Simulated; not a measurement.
# Sc_Si (−2) in a 126-atom cell of Si3N4 (P6_3/m)

Wanted: the geometry of Sc_Si at charge −2 in Si3N4 (P6_3/m), and the states that it brings. We take a cell of 126 host atoms with 1 Si taken out and 1 Sc put in.

Main program and level: unnamed code; plane-wave PAW DFT, PBEsol; relaxation and single points of a defect supercell at fixed charge in a uniform background.

### Step 1. Starting point

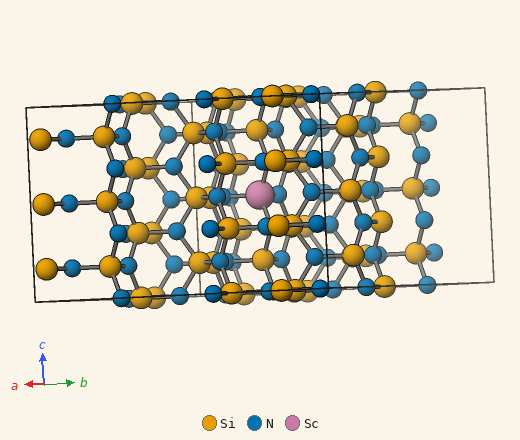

Start, viewed slightly off an axis; silicon orange, nitrogen blue, scandium pink. Some periodic images of atoms are drawn too.

The cell holds 126 atoms: 53 Si, 72 N and 1 Sc. Its edges and angles: a = 13.206 Å, b = 13.206 Å, c = 8.731 Å, α = 90.0°, β = 90.0°, γ = 120.0°. It derives from Si3N4 (space group P6_3/m). Nearest the centre at fractional (0.353, 0.473, 0.583): Sc44 at 0.00 Å, N62 at 1.73 Å, N113 at 1.74 Å, N71 at 1.74 Å, N67 at 1.74 Å, Si86 at 2.91 Å, Si2 at 2.91 Å, Si56 at 3.00 Å. The cell carries charge −2.

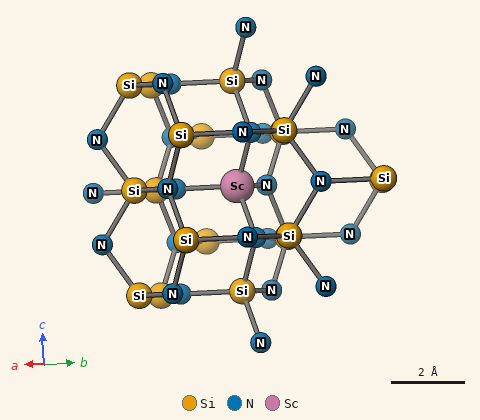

The atoms within 5 Å of the centre.

Screening for the image-charge correction: ε∞ = (4.29, 4.29, 4.37), ε0 = (8.29, 8.29, 8.25), from a response run on this crystal (DFPT, PBEsol) at that run's own cell.

The cell's shortest repeat is 8.7 Å.

The run is spin-polarised, with the moment locked to 1 μB.

### Step 2. Geometry, PBEsol

Random displacements of about 0.05 Å break the site symmetry at the start, so that the relaxation can reach a distorted minimum if there is one. Forces are taken at one point at (¼, ¼, ¼). The cell holds 2 electrons more than the neutral one, with a uniform background that keeps it neutral on the whole. The electron count is odd, so at least one spin is unpaired; this run locks the moment at 1 μB.

Input file qm2_M1.relax/input.yaml:

```yaml
crystal:
  lattice:
    - [11.43668588, 6.60297367, 0.0]
    - [-11.43668588, 6.60297367, 0.0]
    - [0.0, 0.0, 8.73076733]
  atoms:
    - { symbol: Si, position: [0.01950046, 0.80655545, 0.25] }
    - { symbol: Si, position: [0.3528338, 0.47322211, 0.25] }
    - { symbol: Si, position: [0.68616713, 0.13988878, 0.25] }
    - { symbol: Si, position: [0.21294502, 0.01950046, 0.08333333] }
    - { symbol: Si, position: [0.54627835, 0.68616713, 0.08333333] }
    - { symbol: Si, position: [0.87961168, 0.3528338, 0.08333333] }
    - { symbol: Si, position: [0.13988878, 0.45372165, 0.08333333] }
    - { symbol: Si, position: [0.47322211, 0.12038832, 0.08333333] }
    - { symbol: Si, position: [0.80655545, 0.78705498, 0.08333333] }
    - { symbol: Si, position: [0.19344455, 0.21294502, 0.25] }
    - { symbol: Si, position: [0.52677789, 0.87961168, 0.25] }
    - { symbol: Si, position: [0.86011122, 0.54627835, 0.25] }
    - { symbol: Si, position: [0.12038832, 0.6471662, 0.25] }
    - { symbol: Si, position: [0.45372165, 0.31383287, 0.25] }
    - { symbol: Si, position: [0.78705498, 0.98049954, 0.25] }
    - { symbol: Si, position: [0.31383287, 0.86011122, 0.08333333] }
    - { symbol: Si, position: [0.6471662, 0.52677789, 0.08333333] }
    - { symbol: Si, position: [0.98049954, 0.19344455, 0.08333333] }
    - { symbol: "N", position: [0.0, 0.66666667, 0.25] }
    - { symbol: "N", position: [0.33333333, 0.33333333, 0.25] }
    - { symbol: "N", position: [0.66666667, 0.0, 0.25] }
    - { symbol: "N", position: [0.0, 0.33333333, 0.08333333] }
    - { symbol: "N", position: [0.33333333, 0.0, 0.08333333] }
    - { symbol: "N", position: [0.66666667, 0.66666667, 0.08333333] }
    - { symbol: "N", position: [0.21345843, 0.45653274, 0.25] }
    - { symbol: "N", position: [0.54679176, 0.12319941, 0.25] }
    - { symbol: "N", position: [0.8801251, 0.78986608, 0.25] }
    - { symbol: "N", position: [0.09025902, 0.8801251, 0.08333333] }
    - { symbol: "N", position: [0.42359235, 0.54679176, 0.08333333] }
    - { symbol: "N", position: [0.75692569, 0.21345843, 0.08333333] }
    - { symbol: "N", position: [0.12319941, 0.57640765, 0.08333333] }
    - { symbol: "N", position: [0.45653274, 0.24307431, 0.08333333] }
    - { symbol: "N", position: [0.78986608, 0.90974098, 0.08333333] }
    - { symbol: "N", position: [0.21013392, 0.09025902, 0.25] }
    - { symbol: "N", position: [0.54346726, 0.75692569, 0.25] }
    - { symbol: "N", position: [0.87680059, 0.42359235, 0.25] }
    - { symbol: "N", position: [0.1198749, 0.21013392, 0.08333333] }
    - { symbol: "N", position: [0.45320824, 0.87680059, 0.08333333] }
    - { symbol: "N", position: [0.78654157, 0.54346726, 0.08333333] }
    - { symbol: "N", position: [0.24307431, 0.78654157, 0.25] }
    - { symbol: "N", position: [0.57640765, 0.45320824, 0.25] }
    - { symbol: "N", position: [0.90974098, 0.1198749, 0.25] }
    - { symbol: Si, position: [0.01950046, 0.80655545, 0.58333333] }
    - { symbol: Sc, position: [0.3528338, 0.47322211, 0.58333333], spin: 1.0 }
    - { symbol: Si, position: [0.68616713, 0.13988878, 0.58333333] }
    - { symbol: Si, position: [0.21294502, 0.01950046, 0.41666667] }
    - { symbol: Si, position: [0.54627835, 0.68616713, 0.41666667] }
    - { symbol: Si, position: [0.87961168, 0.3528338, 0.41666667] }
    - { symbol: Si, position: [0.13988878, 0.45372165, 0.41666667] }
    - { symbol: Si, position: [0.47322211, 0.12038832, 0.41666667] }
    - { symbol: Si, position: [0.80655545, 0.78705498, 0.41666667] }
    - { symbol: Si, position: [0.19344455, 0.21294502, 0.58333333] }
    - { symbol: Si, position: [0.52677789, 0.87961168, 0.58333333] }
    - { symbol: Si, position: [0.86011122, 0.54627835, 0.58333333] }
    - { symbol: Si, position: [0.12038832, 0.6471662, 0.58333333] }
    - { symbol: Si, position: [0.45372165, 0.31383287, 0.58333333] }
    - { symbol: Si, position: [0.78705498, 0.98049954, 0.58333333] }
    - { symbol: Si, position: [0.31383287, 0.86011122, 0.41666667] }
    - { symbol: Si, position: [0.6471662, 0.52677789, 0.41666667] }
    - { symbol: Si, position: [0.98049954, 0.19344455, 0.41666667] }
    - { symbol: "N", position: [0.0, 0.66666667, 0.58333333] }
    - { symbol: "N", position: [0.33333333, 0.33333333, 0.58333333] }
    - { symbol: "N", position: [0.66666667, 0.0, 0.58333333] }
    - { symbol: "N", position: [0.0, 0.33333333, 0.41666667] }
    - { symbol: "N", position: [0.33333333, 0.0, 0.41666667] }
    - { symbol: "N", position: [0.66666667, 0.66666667, 0.41666667] }
    - { symbol: "N", position: [0.21345843, 0.45653274, 0.58333333] }
    - { symbol: "N", position: [0.54679176, 0.12319941, 0.58333333] }
    - { symbol: "N", position: [0.8801251, 0.78986608, 0.58333333] }
    - { symbol: "N", position: [0.09025902, 0.8801251, 0.41666667] }
    - { symbol: "N", position: [0.42359235, 0.54679176, 0.41666667] }
    - { symbol: "N", position: [0.75692569, 0.21345843, 0.41666667] }
    - { symbol: "N", position: [0.12319941, 0.57640765, 0.41666667] }
    - { symbol: "N", position: [0.45653274, 0.24307431, 0.41666667] }
    - { symbol: "N", position: [0.78986608, 0.90974098, 0.41666667] }
    - { symbol: "N", position: [0.21013392, 0.09025902, 0.58333333] }
    - { symbol: "N", position: [0.54346726, 0.75692569, 0.58333333] }
    - { symbol: "N", position: [0.87680059, 0.42359235, 0.58333333] }
    - { symbol: "N", position: [0.1198749, 0.21013392, 0.41666667] }
    - { symbol: "N", position: [0.45320824, 0.87680059, 0.41666667] }
    - { symbol: "N", position: [0.78654157, 0.54346726, 0.41666667] }
    - { symbol: "N", position: [0.24307431, 0.78654157, 0.58333333] }
    - { symbol: "N", position: [0.57640765, 0.45320824, 0.58333333] }
    - { symbol: "N", position: [0.90974098, 0.1198749, 0.58333333] }
    - { symbol: Si, position: [0.01950046, 0.80655545, 0.91666667] }
    - { symbol: Si, position: [0.3528338, 0.47322211, 0.91666667] }
    - { symbol: Si, position: [0.68616713, 0.13988878, 0.91666667] }
    - { symbol: Si, position: [0.21294502, 0.01950046, 0.75] }
    - { symbol: Si, position: [0.54627835, 0.68616713, 0.75] }
    - { symbol: Si, position: [0.87961168, 0.3528338, 0.75] }
    - { symbol: Si, position: [0.13988878, 0.45372165, 0.75] }
    - { symbol: Si, position: [0.47322211, 0.12038832, 0.75] }
    - { symbol: Si, position: [0.80655545, 0.78705498, 0.75] }
    - { symbol: Si, position: [0.19344455, 0.21294502, 0.91666667] }
    - { symbol: Si, position: [0.52677789, 0.87961168, 0.91666667] }
    - { symbol: Si, position: [0.86011122, 0.54627835, 0.91666667] }
    - { symbol: Si, position: [0.12038832, 0.6471662, 0.91666667] }
    - { symbol: Si, position: [0.45372165, 0.31383287, 0.91666667] }
    - { symbol: Si, position: [0.78705498, 0.98049954, 0.91666667] }
    - { symbol: Si, position: [0.31383287, 0.86011122, 0.75] }
    - { symbol: Si, position: [0.6471662, 0.52677789, 0.75] }
    - { symbol: Si, position: [0.98049954, 0.19344455, 0.75] }
    - { symbol: "N", position: [0.0, 0.66666667, 0.91666667] }
    - { symbol: "N", position: [0.33333333, 0.33333333, 0.91666667] }
    - { symbol: "N", position: [0.66666667, 0.0, 0.91666667] }
    - { symbol: "N", position: [0.0, 0.33333333, 0.75] }
    - { symbol: "N", position: [0.33333333, 0.0, 0.75] }
    - { symbol: "N", position: [0.66666667, 0.66666667, 0.75] }
    - { symbol: "N", position: [0.21345843, 0.45653274, 0.91666667] }
    - { symbol: "N", position: [0.54679176, 0.12319941, 0.91666667] }
    - { symbol: "N", position: [0.8801251, 0.78986608, 0.91666667] }
    - { symbol: "N", position: [0.09025902, 0.8801251, 0.75] }
    - { symbol: "N", position: [0.42359235, 0.54679176, 0.75] }
    - { symbol: "N", position: [0.75692569, 0.21345843, 0.75] }
    - { symbol: "N", position: [0.12319941, 0.57640765, 0.75] }
    - { symbol: "N", position: [0.45653274, 0.24307431, 0.75] }
    - { symbol: "N", position: [0.78986608, 0.90974098, 0.75] }
    - { symbol: "N", position: [0.21013392, 0.09025902, 0.91666667] }
    - { symbol: "N", position: [0.54346726, 0.75692569, 0.91666667] }
    - { symbol: "N", position: [0.87680059, 0.42359235, 0.91666667] }
    - { symbol: "N", position: [0.1198749, 0.21013392, 0.75] }
    - { symbol: "N", position: [0.45320824, 0.87680059, 0.75] }
    - { symbol: "N", position: [0.78654157, 0.54346726, 0.75] }
    - { symbol: "N", position: [0.24307431, 0.78654157, 0.91666667] }
    - { symbol: "N", position: [0.57640765, 0.45320824, 0.91666667] }
    - { symbol: "N", position: [0.90974098, 0.1198749, 0.91666667] }
  host:
    repeats: [1, 1, 3]
    atoms:
      - { symbol: Si, position: [0.01950046, 0.80655545, 0.75] }
      - { symbol: Si, position: [0.3528338, 0.47322211, 0.75] }
      # ... 40 more atoms of the perfect host
total_charge: -2
basis:
  ecutwfc: 420
  xc_grid: 2
hamiltonian:
  xc: pbesol
  pseudopotentials: { kind: paw, paw: { folder: soft_1 }, xc_functional: pbe }
kpoints:
  mp_grid: { grid: [1, 1, 1], shift: [0.25, 0.25, 0.25] }
magnetization:
  spin_polarized: true
  initial_magnetization: 1
  spin_locking: { lock_magnetization: hard }
scf:
  occupations: { method: fixed }
  max_iter: 100
output:
  forces: true
  charged_corrections:
    epsilon: [4.29, 4.29, 4.37]
    static_epsilon: [8.29, 8.29, 8.25]
    defect_position: [0.352834, 0.473222, 0.583333]
relax:
  f_tol: 0.02
  max_steps: 80
  random_displacement: { amplitude: 0.05, seed: 2225 }
checkpoint:
  write: "../qm2_M1.relax.run"
  compress: false
  write_wavefunctions: true
  write_every: 100000
```

Launch:

```console
dft run input.yaml --threads 8 --pin off --max-ram 15073MiB --backend cpu --events-out ev --progress --plain --runs-dir out
```

Numbers of over 12 decimals in the logs are rounded to 6 here.

What it wrote:

```text
[... repeated set-up lines and file paths are left out, and long positions are rounded to six places ...]
Engine: dft, aarch64-unknown-linux-gnu
Pseudopotentials: kind: paw
Pseudopotential: Si, paw, valence charge 4, recommended cutoff 420 eV (normal), soft_1/Si.paw
Pseudopotential: N, paw, valence charge 5, recommended cutoff 420 eV (normal), soft_1/N.paw
Pseudopotential: Sc, paw, valence charge 11, recommended cutoff 420 eV (normal), soft_1/Sc.paw
Functional definition: PBEsol
  exchange = pbesol_x
  correlation = pbesol_c
Crystal: 126 atoms, lattice volume = 1318.628 Å³
Basis set: ecut = 420 eV, 25805 PW (Γ), exchange–correlation on 180×180×120 points (8 copies of the dense FFT grid, shifted against one another)
Bands: 419, of which v1, the nominal top of the filled ones, is band 293 counted from 1 (292 counted from 0)
Symmetry: 1 space group operations
k-points: 1
Non-local potential: Si, projectors of the file, l = 0: 2, l = 1: 2, l = 2: 1
Non-local potential: N, projectors of the file, l = 0: 2, l = 1: 2, l = 2: 1
Non-local potential: Sc, projectors of the file, l = 0: 3, l = 1: 2, l = 2: 3, l = 3: 1
PAW form: soft (Blöchl's): semilocal exchange-correlation on the pseudo side does not see the compensation charge
PAW frozen core: Si, regenerated for the run's functional, and the local potential with it (the file was generated under x = pbe(κ = 0.804, μ = 0.219515), c = pbe(β = 0.066725))
PAW frozen core: N, regenerated for the run's functional, and the local potential with it (the file was generated under x = pbe(κ = 0.804, μ = 0.219515), c = pbe(β = 0.066725))
PAW frozen core: Sc, regenerated for the run's functional, and the local potential with it (the file was generated under x = pbe(κ = 0.804, μ = 0.219515), c = pbe(β = 0.066725))
PAW one-centre angular grid: Si, 110 points (default); XC on 64 Gauss nodes
PAW one-centre angular grid: N, 110 points (default); XC on 64 Gauss nodes
PAW one-centre angular grid: Sc, 590 points (default); XC on 64 Gauss nodes
Initial density: superposition of atomic densities (chi_scale 0.1, normalization cell, long waves kept (reshape's long-wave potential 0.32 eV rms))
Starting moments: Σ|m| = 1 μB on 1 of 126 sites
Initial wavefunctions: pseudopotential atomic-orbital guess
Functional: x = pbesol(κ = 0.804, μ = 0.123457), c = pbesol(β = 0.046)
SCF iter   1: F=—  HF=-62526.261101 eV  |F-HF|=—  |Δ(HF+E_count)|=         —  Δρ=7.39e-2 (↑7.37e-2 ↓7.39e-2)  dr2=3.45e2  dr2_m=1.92e-1  M=1.000 μB ∫|m|=1.097 μB  β_m=0.30  ethr=3.10e-3  ⟨swp⟩=6.0  Hψ=3314  notcnv=0  defer=248
preconditioner: auto → Resta (q_TF=auto, 2.383 Å⁻¹)  ε∞=3.6  [insulator: Δε(μ)=0.467 eV  Ē_g=15.138 eV  n_scr=282 (ndim 8)  ℏωp=24.6 eV  f_vac=0.009  ε∞_Penn≈3.6]
spin=Collinear: Resta preconditioning applied to the charge; magnetization (m = ρ↑ − ρ↓) channel mixes plain (no charge-response kernel on spin).
SCF iter   2: F=—  HF=-62446.140271 eV  |F-HF|=—  |Δ(HF+E_count)|=    8.01e1  Δρ=3.88e-2 (↑3.81e-2 ↓3.88e-2)  dr2=9.10e1  dr2_m=2.10e-1  M=1.000 μB ∫|m|=1.061 μB  β_m=0.44  ethr=3.10e-3  ⟨swp⟩=4.5  Hψ=1472  notcnv=0  defer=244
SCF iter   3: F=—  HF=-62422.774061 eV  |F-HF|=—  |Δ(HF+E_count)|=    2.34e1  Δρ=1.53e-2 (↑1.53e-2 ↓1.45e-2)  dr2=5.99e0  dr2_m=1.94e-1  M=1.000 μB ∫|m|=1.164 μB  β_m=0.63  ethr=3.10e-3  ⟨swp⟩=4.5  Hψ=1757  notcnv=0  defer=248
SCF iter   4: F=—  HF=-62422.037546 eV  |F-HF|=—  |Δ(HF+E_count)|=   7.37e-1  Δρ=5.54e-3 (↑5.54e-3 ↓5.07e-3)  dr2=1.51e0  dr2_m=1.48e-2  M=1.000 μB ∫|m|=1.095 μB  β_m=0.64  ethr=1.02e-3  ⟨swp⟩=3.0  Hψ=1313  notcnv=0  defer=248
SCF iter   5: F=—  HF=-62421.858352 eV  |F-HF|=—  |Δ(HF+E_count)|=   1.79e-1  Δρ=1.13e-3 (↑1.13e-3 ↓9.78e-4)  dr2=1.09e-1  dr2_m=1.19e-3  M=1.000 μB ∫|m|=1.111 μB  β_m=0.66  ethr=2.58e-4  ⟨swp⟩=4.0  Hψ=1117  notcnv=0  defer=249
[...]
NSCF: frozen V_eff on 1 k-points
[...]
SCF converged after 3 iterations
Magnetization: 1.0000 μB (293.0000 up, 292.0000 down)
Absolute magnetization: 1.0580 μB (∫|ρ↑−ρ↓|, with the PAW one-centre terms)
Spin contamination: 0.0015 ħ² per cell (⟨S²⟩ above its minimum at these occupations)
Per-site moments (μB) at R_I (Å): [(0.000444921, 0.711822), (0.00575664, 0.674306), (0.000124059, 0.709790), [... 123 left out ...]
Free energy (F): -62431.612263 eV
Harris-Foulkes:  -62431.612263 eV  (|F-HF|=1.12e-8)
Internal energy: -62431.612263 eV  (E = F + TS)
E sigma→0 (E₀):  -62431.612263 eV
Fermi energy:    12.053046 (↑ 12.053046, ↓ 8.194910) eV
--- Per-component energies (eV) ---
  E_band       = 377.333744
  E_kinetic    = 12173.924365
  E_local      = -19279.858104  (includes V_loc(G=0)·N_el)
  E_nonlocal   = 3804.870334
  E_hartree    = 6838.223805
  E_xc         = -7431.363922
  E_vxc        = -8225.297670  (∫ρ·V_xc dr)
  E_paw        = -36268.413676  (= ΣΔE_a)
  E_vpaw       = -1772.817631  (= ΣTr[D̂ρ^β])
  E_aug_tail   = 0.064803  (compensation charges beyond the density's cutoff)
  E_ewald      = -22272.884725
  E_core_change = 3.824857  (= ΣΔE_core)
  E_smearing   = -0.000000  (= −TS)
  E_closure    = 0.000000  (closes the sum)
  E_deformation_potential = -32.798674  (in the stress; not in F)
  Σ components = -62431.612263   (vs F -62431.612263, Δ=0.00e0)
--- Forces (eV/Å), atoms counted from 1 ---
  atom   1  Si     0.00351202     0.00103547     0.00094970
  atom   2  Si    -0.00351799     0.00096159    -0.00488293
  [... 41 atoms left out ...]
  atom  44  Sc     0.00039957     0.00588941     0.00189219
  [... 2 atoms left out ...]
  atom  47  Si     0.00207758    -0.01068231     0.00631330
  [... 4 atoms left out ...]
  atom  52  Si    -0.00234557    -0.00750257     0.00388915
  [... 3 atoms left out ...]
  atom  56  Si    -0.00045729     0.00470626     0.00435796
  [... 5 atoms left out ...]
  atom  62  N      0.00231035     0.00076263    -0.00152216
  [... 4 atoms left out ...]
  atom  67  N     -0.00121725     0.00116746    -0.00056414
  [... 3 atoms left out ...]
  atom  71  N     -0.00543294     0.01145637     0.00669176
  [... 14 atoms left out ...]
  atom  86  Si    -0.00283413     0.00349680     0.00265634
  [... 26 atoms left out ...]
  atom 113  N     -0.00659600     0.00799831    -0.00979377
  [... 13 atoms left out ...]
  max |Σ_I F_I| component: 4.26e-5 eV/Å
--- Charged-cell corrections in eV (Makov–Payne, q = -2.000 e, ε = [8.290, 8.290, 8.250]) ---
  F (periodic)     = -62431.612263  (uncorrected; the corrections below are reported, never added to it)
  E_corr1          = +0.873158  (monopole, q²α_M/2ε̄L, of the cell on which ε is isotropic)
  F Makov-Payne    = -62430.739105  (F + E_corr1; no measured alignment; for a localised charge, not one spread in a band: unchecked)
  no potential alignment in this run, which stands beside a crystal: run the host's input off dft write-host-input, and read the two finished runs by dft place-levels (neither reads a slab, a wire or a sheet, whose cell leaves a vacuum)
--- Band table (eV) ---
  k-point 0 ↑: bands = ["-37.5718", "-16.6657", "-16.5771", "-16.5040", [... 411 left out ...] "17.1519", "17.1881", "17.2248", "17.2416"]
  k-point 0 ↓: bands = ["-37.3586", "-16.4778", "-16.4512", "-16.1611", [... 411 left out ...] "17.1593", "17.1970", "17.2397", "17.2508"]
--- Relaxed structure (12 steps of the walk, 12 accepted, 0 SCFs on fresh bases) ---
  F+E_penalty+E_count = -62431.61226254 eV   max|allowed force component| = 1.157e-2 eV/Å
  atoms:
    - { symbol: Si, position: [0.019198, 0.805010, 0.248038] }
    - { symbol: Si, position: [0.350654, 0.474348, 0.243687] }
    [... 41 atoms left out ...]
    - { symbol: Sc, position: [0.377948, 0.480835, 0.582620] }
    [... 2 atoms left out ...]
    - { symbol: Si, position: [0.548900, 0.687124, 0.418812] }
    [... 4 atoms left out ...]
    - { symbol: Si, position: [0.189720, 0.205170, 0.582609] }
    [... 3 atoms left out ...]
    - { symbol: Si, position: [0.452877, 0.307338, 0.582467] }
    [... 5 atoms left out ...]
    - { symbol: N, position: [0.328582, 0.309364, 0.582685] }
    [... 4 atoms left out ...]
    - { symbol: N, position: [0.207292, 0.455200, 0.582570] }
    [... 3 atoms left out ...]
    - { symbol: N, position: [0.432320, 0.558205, 0.382888] }
    [... 14 atoms left out ...]
    - { symbol: Si, position: [0.350649, 0.474327, 0.921550] }
    [... 26 atoms left out ...]
    - { symbol: N, position: [0.432454, 0.558134, 0.782403] }
    [... 13 atoms left out ...]
```

Wall time 4.7 min (8 threads of Arm Neoverse V2, shared host); peak memory 5.7 GiB.

(Part 1 of 2 ends here.)

[Logs are printed without paths, hosts, clocks, repeated set-up lines and the standing remarks that a program may print on its own settings, such as how far it seeks lower states.]

[Hosts, paths, dates, database ids (printed as entryN), source tags and the programs' standing remarks are cut or masked in the printed files.]

[A defect's name tells the site on which it was built; relaxed atoms can leave that site.]

[For some hosts the program warned that the k-mesh of the response run may be too coarse for force constants and the static dielectric constant; such warnings are not shown here.]
